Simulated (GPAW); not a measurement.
# Band structure of NaH

NaH (space group Fm3̄m, No. 225), with a = 4.773 Å. The plot shows bands computed with LDA in GPAW (a plane-wave cutoff of 600 eV). Dots are the computed points. Zero is the top of the valence band.

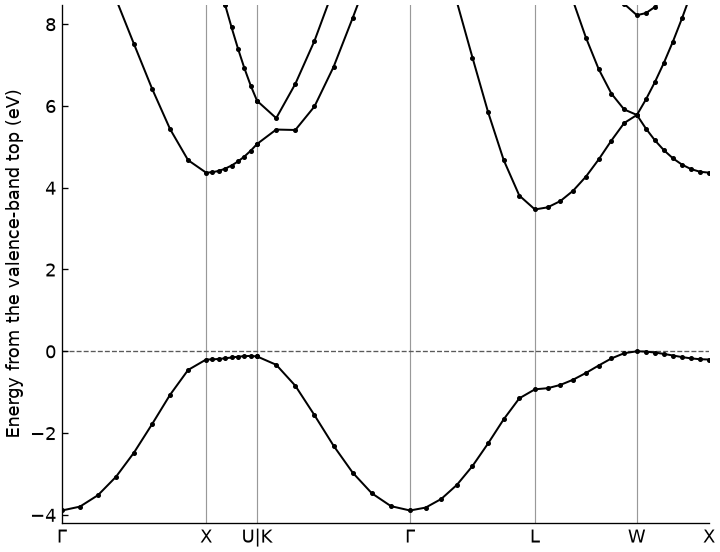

On the lines shown, the highest filled state is at W, the lowest empty one at L. The gap between them is 3.47 eV and indirect; the smallest vertical gap is 4.40 eV, at L. The uppermost valence band stands alone and spans 3.9 eV. LDA as a rule gives too small a gap, so the measured one is probably larger.

| point | highest filled (eV) | lowest empty (eV) | difference (eV) |
| --- | --- | --- | --- |
| Γ | −3.89 | 10.72 | 14.61 |
| X | −0.20 | 4.37 | 4.57 |
| U | −0.13 | 5.07 | 5.20 |
| K | −0.13 | 5.07 | 5.20 |
| L | −0.93 | 3.47 | 4.40 |
| W | 0.00 | 5.78 | 5.78 |

Some of these levels lie outside the frame of the plot.

Wall times in the study that this comes from, which may hold more runs than are used here (GPAW, LDA, NaH, 2 atoms, cutoff 600 eV), all on 4 MPI ranks of Arm Neoverse V1, shared host:

| run | k-mesh | wall time |
| --- | --- | --- |
| SCF | 8×8×8 | 4 s |
| bands | – | 4.3 s |

Each time is that of one step. Some steps read the files of earlier runs, which need not all be listed here.
